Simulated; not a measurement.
# Infrared lines of CaH₂O₂

Portlandite (CaH₂O₂), trigonal, space group P3̄m1 (No. 164), with a = 3.489 Å and c = 4.596 Å. The modes were computed with LDA by linear response (a plane-wave cutoff of 420 eV and 6 × 6 × 4 k-points). Each line is drawn with a width of 10 cm⁻¹, chosen for the plot; the lines are those of transverse modes, and the longitudinal ones of polar modes lie higher.

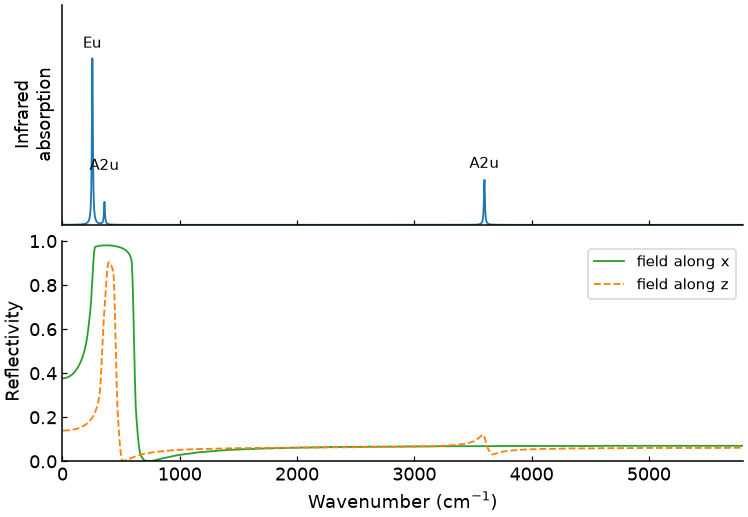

The primitive cell has five atoms, so there are 12 optical modes at the zone centre; they fall on eight frequencies. In the infrared spectrum the Eu mode at 255.2 cm⁻¹ stands out. With the field along x more than 80 % of the light is reflected from about 255 to 595 cm⁻¹: the reststrahlen band. The reflectivity treats each mode as an oscillator whose damping is assumed to be 2 % of its frequency.

Run time: 16 s on 4 threads of Arm Neoverse V1, shared host (DFPT phonons, LDA, CaH2O2, 5 atoms, k-mesh 6×6×4, cutoff 420 eV).
